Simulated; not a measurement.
# GaLi+ (doublet): correlated methods under varied settings

What do other methods and options give for GaLi+ (doublet) at this geometry, and how long do they take?

Program: an electronic-structure code, Gaussian basis. Level of theory: the settings change from run to run. These are calculated values, not measurements.

10 further runs of the same task are left out: 2 for a known fault of the program, 6 that didn't finish, 2 set aside as unsound or not needed.

## 1. What is computed

The geometry is a PBE0/def2-TZVP stationary point (not a proven minimum) of the parent state, kept for this charge and spin. No spin-orbit coupling is included. The filled d shell of Ga may be among the frozen orbitals whatever the setting's name suggests; the logs give the count.

2 atoms, charge 1, spin multiplicity 2.

Atoms are counted from 1 here; the program's logs count them from 0.

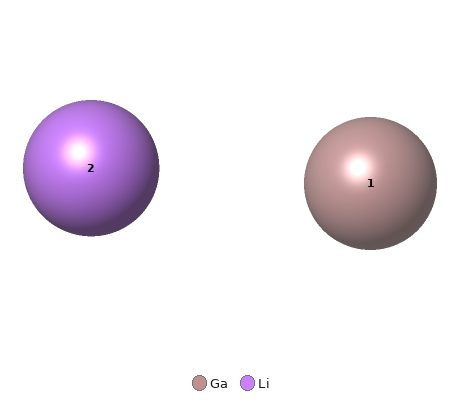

The geometry (gallium pink, lithium purple); atoms are numbered from 1 in the order of the file.

## 2. HF/aug-cc-pVDZ

The input, in.yaml:

```yaml
crystal:
  periodic: [false, false, false]
  atoms:
    - {symbol: Ga, position_ang: [0.000000, 0.000000, 0.000000]}
    - {symbol: Li, position_ang: [0.000000, 0.000000, 3.071200]}
basis:
  gaussian: {orbitals: aug-cc-pVDZ}
total_charge: 1
magnetization: {spin_polarized: true, initial_magnetization: 1}
hamiltonian: {xc: hf}
output: {orbitals: {seedname: orbitals}}
```

Command:

```console
$ dft run in.yaml --threads 1 --pin off --events-out ev --progress --plain --max-ram 2393MiB
```

Log:

```text
Functional definition: HF
  name "HF"
  cite "Fock, Z. Phys. 61, 126 (1930) doi:10.1007/BF01340294"
  parent pbe
  exchange = exact_x
  correlation = 0
609 factors; integrals over basis functions are off by at most 3.9e-4 eV
mean field evaluation 1: about -52530.5516 eV, gradient 4.1e0 eV
mean field evaluation 2: about -52530.5545 eV, gradient 4.1e0 eV
mean field evaluation 4: about -52530.8224 eV, gradient 7.2e-1 eV
mean field evaluation 8: about -52530.8426 eV, gradient 4.9e-3 eV
mean field evaluation 16: about -52530.7867 eV, gradient 5.6e-1 eV
mean field evaluation 32: about -52530.5516 eV, gradient 4.1e0 eV
mean field -52530.84261733 eV, -1930.4728595029 hartree, gradient 3.1e-5 eV, S^2 0.769981; 0 other end points of the search recorded, 0 dependent functions left out
reference -52530.84261733 eV, -1930.4728595029 hartree; 17, 16 occupied and 42, 43 virtual orbitals, 609 factors
Total energy: -52530.84261733 eV, -1930.4728595029 hartree
```

Wall time 1 s (1 thread of AMD EPYC 7B13, shared host).

From the report: ⟨S²⟩ of the determinant 0.770 (pure doublet: 0.75).

## 3. CCSDT(Q) on UHF/cc-pVDZ

The input, in.yaml:

```yaml
crystal:
  periodic: [false, false, false]
  atoms:
    - {symbol: Ga, position_ang: [0.000000, 0.000000, 0.000000]}
    - {symbol: Li, position_ang: [0.000000, 0.000000, 3.071200]}
basis:
  gaussian: {orbitals: cc-pVDZ}
total_charge: 1
magnetization: {spin_polarized: true, initial_magnetization: 1}
correlation: {method: ccsdt_q, electrons: outside_noble_gas}
scf: {lower_state_search: light}
```

Launched as before.

Log:

```text
Functional definition: HF
  name "HF"
  cite "Fock, Z. Phys. 61, 126 (1930) doi:10.1007/BF01340294"
  parent pbe
  exchange = exact_x
  correlation = 0
763 factors; integrals over basis functions are off by at most 2.6e-7 eV
mean field evaluation 1: about -52530.5653 eV, gradient 3.7e0 eV
mean field evaluation 2: about -52530.5687 eV, gradient 3.7e0 eV
mean field evaluation 4: about -52530.8167 eV, gradient 6.7e-1 eV
mean field evaluation 8: about -52530.8346 eV, gradient 4.4e-3 eV
mean field evaluation 16: about -52530.8248 eV, gradient 1.4e-1 eV
mean field evaluation 32: about -52530.2717 eV, gradient 1.5e0 eV
mean field evaluation 64: about -52527.6343 eV, gradient 9.3e-3 eV
mean field evaluation 96: about -52527.6209 eV, gradient 8.2e-1 eV
mean field evaluation 128: about -52529.7367 eV, gradient 5.6e-2 eV
mean field evaluation 160: about -52527.6341 eV, gradient 1.6e-1 eV
mean field evaluation 192: about -52526.5145 eV, gradient 1.4e-4 eV
mean field -52530.83455059 eV, -1930.4725630557 hartree, gradient 2.0e-6 eV, S^2 0.769699; 6 other end points of the search recorded, 0 dependent functions left out
determinant -52530.83455059 eV, -1930.4725630557 hartree, with singles and doubles -52531.99055680 eV, -1930.5150455004 hartree
determinant -52529.73733653 eV, -1930.4322411826 hartree, with singles and doubles -52530.95018017 eV, -1930.4768123643 hartree
determinant -52527.63431599 eV, -1930.3549566032 hartree, with singles and doubles -52528.75712731 eV, -1930.3962191583 hartree
15 core orbitals not correlated: weight in the atoms' cores, before any rotation towards them, 1.000 or more for the frozen orbitals, at most 0.000 for the correlated occupied ones
reference -52530.83455059 eV, -1930.4725630557 hartree; 2, 1 occupied and 24, 25 virtual orbitals, 763 factors
second order -0.76086902 eV of doubles, -0.00000000 eV of singles
cycle   1  -1.00157572 eV  change   -2.4e-1 eV  update   5.7e-2
cycle   2  -1.16028999 eV  change   -1.6e-1 eV  update   2.7e-2
cycle   3  -1.16910351 eV  change   -8.8e-3 eV  update   5.5e-3
cycle   4  -1.17121312 eV  change   -2.1e-3 eV  update   1.7e-3
cycle   5  -1.17088597 eV  change    3.3e-4 eV  update   7.2e-4
cycle   6  -1.17050874 eV  change    3.8e-4 eV  update   2.8e-4
cycle   7  -1.17068093 eV  change   -1.7e-4 eV  update   1.1e-4
cycle   8  -1.17074331 eV  change   -6.2e-5 eV  update   4.9e-5
cycle   9  -1.17069531 eV  change    4.8e-5 eV  update   1.7e-5
cycle  10  -1.17070252 eV  change   -7.2e-6 eV  update   5.3e-6
cycle  11  -1.17070163 eV  change    8.9e-7 eV  update   1.8e-6
cycle  12  -1.17070243 eV  change   -8.1e-7 eV  update   6.3e-7
cycle  13  -1.17070228 eV  change    1.5e-7 eV  update   2.2e-7
perturbative correction 0.00000000 eV, 0.0000000000 hartree
Total energy: -52532.00525287 eV, -1930.5155855710 hartree
```

Wall time 3.1 s (1 thread of AMD EPYC 7B13, shared host).

From the report: ⟨S²⟩ of the determinant 0.770 (pure doublet: 0.75); correlation -1.1707 eV; T1 0.017; largest double amplitude 0.08.

## 4. BCCD(T) on ROHF/STO-3G

The input, in.yaml:

```yaml
crystal:
  periodic: [false, false, false]
  atoms:
    - {symbol: Ga, position_ang: [0.000000, 0.000000, 0.000000]}
    - {symbol: Li, position_ang: [0.000000, 0.000000, 3.071200]}
basis:
  gaussian: {orbitals: STO-3G}
total_charge: 1
magnetization: {spin_polarized: false, initial_magnetization: 1}
correlation: {method: bccd_t, electrons: valence}
```

The command is unchanged.

Log:

```text
Functional definition: HF
  name "HF"
  cite "Fock, Z. Phys. 61, 126 (1930) doi:10.1007/BF01340294"
  parent pbe
  exchange = exact_x
  correlation = 0
228 factors; integrals over basis functions are off by at most 4.8e-4 eV
mean field evaluation 1: about -51918.5397 eV, gradient 2.2e0 eV
mean field evaluation 2: about -51918.5404 eV, gradient 2.2e0 eV
mean field evaluation 4: about -51918.9288 eV, gradient 1.3e0 eV
mean field evaluation 8: about -51920.2272 eV, gradient 4.7e0 eV
mean field evaluation 16: about -51918.7826 eV, gradient 1.3e0 eV
mean field evaluation 32: about -51918.8391 eV, gradient 2.1e-4 eV
mean field evaluation 64: about -51922.6211 eV, gradient 2.3e-2 eV
mean field evaluation 96: about -51922.4682 eV, gradient 2.9e0 eV
mean field evaluation 128: about -51922.4930 eV, gradient 7.2e-6 eV
mean field evaluation 160: about -51920.2544 eV, gradient 1.3e-1 eV
mean field evaluation 192: about -51920.2409 eV, gradient 1.4e-2 eV
mean field evaluation 224: about -51919.7511 eV, gradient 1.3e-2 eV
mean field evaluation 256: about -51906.4195 eV, gradient 1.2e1 eV
mean field evaluation 288: about -51922.1582 eV, gradient 3.9e-1 eV
mean field evaluation 320: about -51920.4104 eV, gradient 9.9e-3 eV
mean field evaluation 352: about -51920.1463 eV, gradient 1.3e0 eV
mean field evaluation 384: about -51920.1466 eV, gradient 6.6e-1 eV
mean field evaluation 416: about -51919.7576 eV, gradient 1.6e-2 eV
mean field evaluation 448: about -51915.8908 eV, gradient 1.9e0 eV
mean field evaluation 480: about -51922.6169 eV, gradient 1.9e-1 eV
mean field evaluation 512: about -51920.4075 eV, gradient 1.3e-1 eV
mean field evaluation 544: about -51920.2522 eV, gradient 4.0e-3 eV
mean field evaluation 576: about -51919.8306 eV, gradient 1.8e0 eV
mean field evaluation 608: about -51919.7527 eV, gradient 5.9e-1 eV
mean field -51922.62112897 eV, -1908.1211320731 hartree, gradient 4.8e-6 eV, S^2 0.750000; 22 other end points of the search recorded, 0 dependent functions left out
mean field evaluation 640: about -51920.0521 eV, gradient 3.7e0 eV
mean field evaluation 672: about -51918.9636 eV, gradient 5.3e-1 eV
mean field evaluation 704: about -51919.0346 eV, gradient 1.2e0 eV
mean field evaluation 736: about -51919.1246 eV, gradient 1.6e0 eV
mean field evaluation 768: about -51920.7295 eV, gradient 4.6e0 eV
mean field evaluation 800: about -51923.1569 eV, gradient 1.6e-2 eV
mean field evaluation 832: about -51923.1573 eV, gradient 5.3e-2 eV
mean field evaluation 864: about -51923.1561 eV, gradient 2.3e-6 eV
mean field evaluation 896: about -51923.1561 eV, gradient 6.5e-6 eV
mean field evaluation 928: about -51921.8378 eV, gradient 1.1e0 eV
mean field evaluation 960: about -51922.7281 eV, gradient 3.7e-1 eV
mean field evaluation 992: about -51923.1575 eV, gradient 5.6e-3 eV
determinant -51922.62112897 eV, -1908.1211320731 hartree, with singles and doubles -51923.57626206 eV, -1908.1562325667 hartree
determinant -51922.49303002 eV, -1908.1164245234 hartree, with singles and doubles -51923.46681579 eV, -1908.1522104905 hartree
determinant -51922.11441807 eV, -1908.1025107907 hartree, with singles and doubles -51923.12582839 eV, -1908.1396794345 hartree
determinant -51920.41043547 eV, -1908.0398905854 hartree, with singles and doubles -51921.15352896 eV, -1908.0671987674 hartree
determinant -51920.25218148 eV, -1908.0340748583 hartree, with singles and doubles -51921.00437391 eV, -1908.0617174206 hartree
determinant -51920.24090641 eV, -1908.0336605074 hartree, with singles and doubles -51921.00057337 eV, -1908.0615777531 hartree
determinant -51919.75757957 eV, -1908.0158985737 hartree, with singles and doubles -51920.54590713 eV, -1908.0448690769 hartree
determinant -51919.75112780 eV, -1908.0156614752 hartree, with singles and doubles -51920.53994809 eV, -1908.0446500862 hartree
determinant -51918.83914104 eV, -1907.9821465802 hartree, with singles and doubles -51919.81450927 eV, -1908.0179907014 hartree
determinant -51922.62112897 eV, -1908.1211320731 hartree, with singles and doubles -51923.63020658 eV, -1908.1582149912 hartree
determinant -51922.49303002 eV, -1908.1164245234 hartree, with singles and doubles -51923.54263164 eV, -1908.1549966713 hartree
determinant -51922.11441807 eV, -1908.1025107907 hartree, with singles and doubles -51923.15894214 eV, -1908.1408963423 hartree
mean field evaluation 1024: about -51922.6211 eV, gradient 1.7e-5 eV
unrestricted determinant -51923.15755514 eV, -1908.1408453711 hartree, S^2 1.7514
9 core orbitals not correlated: weight in the atoms' cores, before any rotation towards them, 0.999 or more for the frozen orbitals, at most 0.001 for the correlated occupied ones
reference -51922.62112897 eV, -1908.1211320731 hartree; 8, 7 occupied and 6, 7 virtual orbitals, 228 factors
second order -0.56728461 eV of doubles, -0.00030886 eV of singles
cycle   1  -1.01171302 eV  change   -2.6e-3 eV  update   4.6e-3
cycle   2  -1.01108678 eV  change    6.3e-4 eV  update   2.8e-3
cycle   3  -1.01011106 eV  change    9.8e-4 eV  update   1.9e-3
cycle   4  -1.00952933 eV  change    5.8e-4 eV  update   8.4e-4
cycle   5  -1.00955357 eV  change   -2.4e-5 eV  update   3.9e-4
cycle   6  -1.00960541 eV  change   -5.2e-5 eV  update   2.7e-4
cycle   7  -1.00960123 eV  change    4.2e-6 eV  update   2.3e-4
cycle   8  -1.00956495 eV  change    3.6e-5 eV  update   2.3e-4
cycle   9  -1.00949694 eV  change    6.8e-5 eV  update   2.2e-4
cycle  10  -1.00935339 eV  change    1.4e-4 eV  update   2.1e-4
cycle  11  -1.00915981 eV  change    1.9e-4 eV  update   1.9e-4
cycle  12  -1.00897353 eV  change    1.9e-4 eV  update   1.7e-4
cycle  13  -1.00882459 eV  change    1.5e-4 eV  update   1.5e-4
cycle  14  -1.00862871 eV  change    2.0e-4 eV  update   1.4e-4
cycle  15  -1.00841614 eV  change    2.1e-4 eV  update   1.3e-4
cycle  16  -1.00828410 eV  change    1.3e-4 eV  update   1.2e-4
cycle  17  -1.00817569 eV  change    1.1e-4 eV  update   1.1e-4
cycle  18  -1.00803129 eV  change    1.4e-4 eV  update   1.0e-4
cycle  19  -1.00771276 eV  change    3.2e-4 eV  update   9.6e-5
cycle  20  -1.00736230 eV  change    3.5e-4 eV  update   7.7e-5
cycle  21  -1.00711468 eV  change    2.5e-4 eV  update   5.6e-5
cycle  22  -1.00700236 eV  change    1.1e-4 eV  update   4.1e-5
cycle  23  -1.00697215 eV  change    3.0e-5 eV  update   3.1e-5
cycle  24  -1.00696533 eV  change    6.8e-6 eV  update   2.7e-5
cycle  25  -1.00696376 eV  change    1.6e-6 eV  update   2.5e-5
cycle  26  -1.00695518 eV  change    8.6e-6 eV  update   2.3e-5
cycle  27  -1.00695166 eV  change    3.5e-6 eV  update   2.2e-5
cycle  28  -1.00694980 eV  change    1.9e-6 eV  update   2.2e-5
cycle  29  -1.00695036 eV  change   -5.6e-7 eV  update   2.1e-5
cycle  30  -1.00695077 eV  change   -4.1e-7 eV  update   2.1e-5
cycle  31  -1.00694316 eV  change    7.6e-6 eV  update   2.1e-5
cycle  32  -1.00694546 eV  change   -2.3e-6 eV  update   2.1e-5
cycle  33  -1.00696173 eV  change   -1.6e-5 eV  update   2.1e-5
cycle  34  -1.00696054 eV  change    1.2e-6 eV  update   2.2e-5
cycle  35  -1.00696763 eV  change   -7.1e-6 eV  update   2.2e-5
cycle  36  -1.00697173 eV  change   -4.1e-6 eV  update   2.1e-5
cycle  37  -1.00697518 eV  change   -3.5e-6 eV  update   2.1e-5
cycle  38  -1.00697357 eV  change    1.6e-6 eV  update   2.1e-5
cycle  39  -1.00698053 eV  change   -7.0e-6 eV  update   2.1e-5
cycle  40  -1.00698109 eV  change   -5.5e-7 eV  update   2.1e-5
cycle   1  -1.00697144 eV  update   2.1e-5
cycle   2  -1.00697072 eV  change    7.3e-7 eV  update   2.1e-5
cycle   3  -1.00696950 eV  change    1.2e-6 eV  update   2.0e-5
cycle   4  -1.00696847 eV  change    1.0e-6 eV  update   2.0e-5
cycle   5  -1.00696757 eV  change    9.0e-7 eV  update   2.0e-5
cycle   6  -1.00696741 eV  change    1.6e-7 eV  update   2.0e-5
cycle   7  -1.00696829 eV  change   -8.7e-7 eV  update   2.0e-5
cycle   8  -1.00697099 eV  change   -2.7e-6 eV  update   2.0e-5
cycle   9  -1.00697435 eV  change   -3.4e-6 eV  update   2.0e-5
cycle  10  -1.00697958 eV  change   -5.2e-6 eV  update   2.0e-5
cycle  11  -1.00698698 eV  change   -7.4e-6 eV  update   2.0e-5
cycle  12  -1.00699339 eV  change   -6.4e-6 eV  update   1.9e-5
cycle  13  -1.00700473 eV  change   -1.1e-5 eV  update   1.9e-5
cycle  14  -1.00701532 eV  change   -1.1e-5 eV  update   1.8e-5
cycle  15  -1.00702008 eV  change   -4.8e-6 eV  update   1.7e-5
cycle  16  -1.00702071 eV  change   -6.3e-7 eV  update   1.6e-5
cycle  17  -1.00701785 eV  change    2.9e-6 eV  update   1.6e-5
cycle  18  -1.00701171 eV  change    6.1e-6 eV  update   1.5e-5
cycle  19  -1.00700503 eV  change    6.7e-6 eV  update   1.5e-5
cycle  20  -1.00699635 eV  change    8.7e-6 eV  update   1.4e-5
cycle  21  -1.00698541 eV  change    1.1e-5 eV  update   1.4e-5
cycle  22  -1.00696937 eV  change    1.6e-5 eV  update   1.4e-5
cycle  23  -1.00694390 eV  change    2.5e-5 eV  update   1.3e-5
cycle  24  -1.00692300 eV  change    2.1e-5 eV  update   1.2e-5
cycle  25  -1.00690889 eV  change    1.4e-5 eV  update   1.2e-5
cycle  26  -1.00690198 eV  change    6.9e-6 eV  update   1.2e-5
cycle  27  -1.00689908 eV  change    2.9e-6 eV  update   1.2e-5
cycle  28  -1.00689844 eV  change    6.4e-7 eV  update   1.2e-5
cycle  29  -1.00689830 eV  change    1.4e-7 eV  update   1.2e-5
cycle  30  -1.00689846 eV  change   -1.6e-7 eV  update   1.2e-5
cycle  31  -1.00689868 eV  change   -2.2e-7 eV  update   1.2e-5
cycle  32  -1.00689917 eV  change   -4.9e-7 eV  update   1.2e-5
cycle  33  -1.00689991 eV  change   -7.4e-7 eV  update   1.2e-5
cycle  34  -1.00690026 eV  change   -3.5e-7 eV  update   1.1e-5
cycle  35  -1.00690067 eV  change   -4.1e-7 eV  update   1.1e-5
cycle  36  -1.00689973 eV  change    9.4e-7 eV  update   1.1e-5
cycle  37  -1.00689875 eV  change    9.8e-7 eV  update   1.1e-5
cycle  38  -1.00689768 eV  change    1.1e-6 eV  update   1.1e-5
cycle  39  -1.00689602 eV  change    1.7e-6 eV  update   1.1e-5
cycle  40  -1.00689549 eV  change    5.3e-7 eV  update   1.1e-5
cycle  41  -1.00689522 eV  change    2.8e-7 eV  update   1.1e-5
cycle  42  -1.00689532 eV  change   -1.1e-7 eV  update   1.1e-5
cycle  43  -1.00689488 eV  change    4.4e-7 eV  update   1.1e-5
cycle  44  -1.00689426 eV  change    6.2e-7 eV  update   1.1e-5
cycle  45  -1.00689290 eV  change    1.4e-6 eV  update   1.1e-5
cycle  46  -1.00689201 eV  change    8.9e-7 eV  update   1.1e-5
cycle  47  -1.00689213 eV  change   -1.1e-7 eV  update   1.1e-5
cycle  48  -1.00689110 eV  change    1.0e-6 eV  update   1.1e-5
cycle  49  -1.00688683 eV  change    4.3e-6 eV  update   1.1e-5
cycle  50  -1.00687838 eV  change    8.5e-6 eV  update   1.1e-5
cycle  51  -1.00687401 eV  change    4.4e-6 eV  update   1.1e-5
cycle  52  -1.00686657 eV  change    7.4e-6 eV  update   1.1e-5
cycle  53  -1.00686389 eV  change    2.7e-6 eV  update   1.1e-5
cycle  54  -1.00686201 eV  change    1.9e-6 eV  update   1.1e-5
cycle  55  -1.00686162 eV  change    3.9e-7 eV  update   1.1e-5
cycle  56  -1.00686216 eV  change   -5.4e-7 eV  update   1.1e-5
cycle  57  -1.00686271 eV  change   -5.6e-7 eV  update   1.1e-5
cycle  58  -1.00686419 eV  change   -1.5e-6 eV  update   1.1e-5
cycle  59  -1.00686584 eV  change   -1.7e-6 eV  update   1.1e-5
cycle  60  -1.00686769 eV  change   -1.9e-6 eV  update   1.1e-5
cycle  61  -1.00686845 eV  change   -7.6e-7 eV  update   1.0e-5
cycle  62  -1.00686918 eV  change   -7.3e-7 eV  update   1.0e-5
cycle  63  -1.00686935 eV  change   -1.7e-7 eV  update   1.0e-5
cycle  64  -1.00687017 eV  change   -8.2e-7 eV  update   1.0e-5
cycle  65  -1.00686782 eV  change    2.3e-6 eV  update   1.0e-5
cycle  66  -1.00686849 eV  change   -6.7e-7 eV  update   1.0e-5
cycle  67  -1.00686880 eV  change   -3.1e-7 eV  update   1.0e-5
cycle  68  -1.00686830 eV  change    5.0e-7 eV  update   1.0e-5
cycle  69  -1.00686914 eV  change   -8.4e-7 eV  update   1.0e-5
cycle  70  -1.00687121 eV  change   -2.1e-6 eV  update   1.0e-5
cycle  71  -1.00687412 eV  change   -2.9e-6 eV  update   1.0e-5
cycle  72  -1.00687653 eV  change   -2.4e-6 eV  update   1.0e-5
cycle  73  -1.00688247 eV  change   -5.9e-6 eV  update   1.0e-5
cycle  74  -1.00688891 eV  change   -6.4e-6 eV  update   1.0e-5
cycle  75  -1.00689593 eV  change   -7.0e-6 eV  update   9.6e-6
cycle  76  -1.00690203 eV  change   -6.1e-6 eV  update   8.9e-6
cycle  77  -1.00690367 eV  change   -1.6e-6 eV  update   8.4e-6
cycle  78  -1.00690230 eV  change    1.4e-6 eV  update   8.0e-6
cycle  79  -1.00690024 eV  change    2.1e-6 eV  update   7.4e-6
cycle  80  -1.00688850 eV  change    1.2e-5 eV  update   7.2e-6
cycle  81  -1.00686979 eV  change    1.9e-5 eV  update   6.5e-6
cycle  82  -1.00685087 eV  change    1.9e-5 eV  update   5.4e-6
cycle  83  -1.00683072 eV  change    2.0e-5 eV  update   4.5e-6
cycle  84  -1.00682119 eV  change    9.5e-6 eV  update   3.5e-6
perturbative correction -0.01042891 eV, -0.0003832553 hartree
Total energy: -51923.63837907 eV, -1908.1585153247 hartree
```

Wall time 7.5 s (1 thread of AMD EPYC 7B13, shared host).

From the report: correlation -1.0173 eV; largest double amplitude 0.28.

(Part 1 of 2 ends here.)
